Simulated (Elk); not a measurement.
# K₂S: the dielectric function

K₂S, cubic, space group Fm3̄m (No. 225), with a = 7.391 Å. The run used PBE in Elk, from independent transitions between the bands, on a mesh of 10 × 10 × 10 k-points, with Lorentzian lines of 0.30 eV full width, widened afterwards by a Gaussian of 0.44 eV to dampen the ripples of the k-mesh.

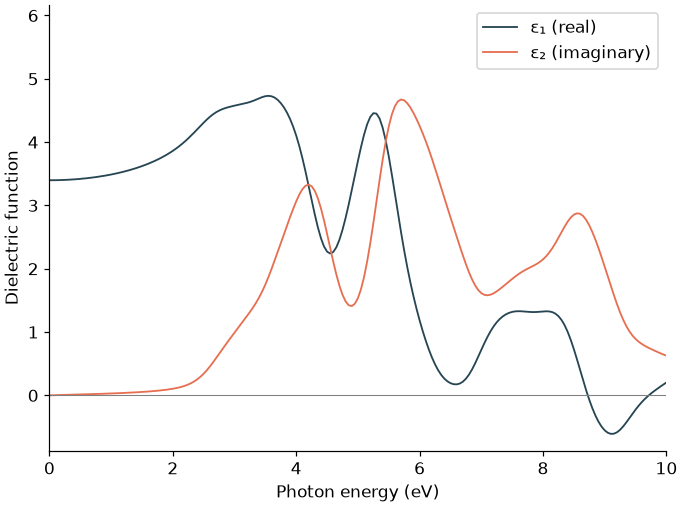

## Questions

1. What refractive index does the plot give for light well below the gap?
2. At which photon energy is ε₂ largest?

## Answers

1. √3.39 = 1.84.
2. At 5.7 eV.

Weak waves in the curves can still stem from the k-mesh. The attraction between electron and hole is left out; it would move strength to lower energies. Local fields are left out too. The gap of PBE is as a rule too small: direct transitions that show just above it here may need more energy in the real crystal.

Unless a measurement is named, the values are calculated.

Wall times in the study that this comes from, which may hold more runs than are used here (Elk, PBE, LAPW, K2S, 3 atoms, k-mesh 10×10×10), all on 4 threads of Arm Neoverse V2, shared host:

| run | wall time |
| --- | --- |
| SCF | 12 s |
| independent-particle spectrum | 1.8 s |

Each time is that of one step. Some steps read the files of earlier runs, which need not all be listed here.
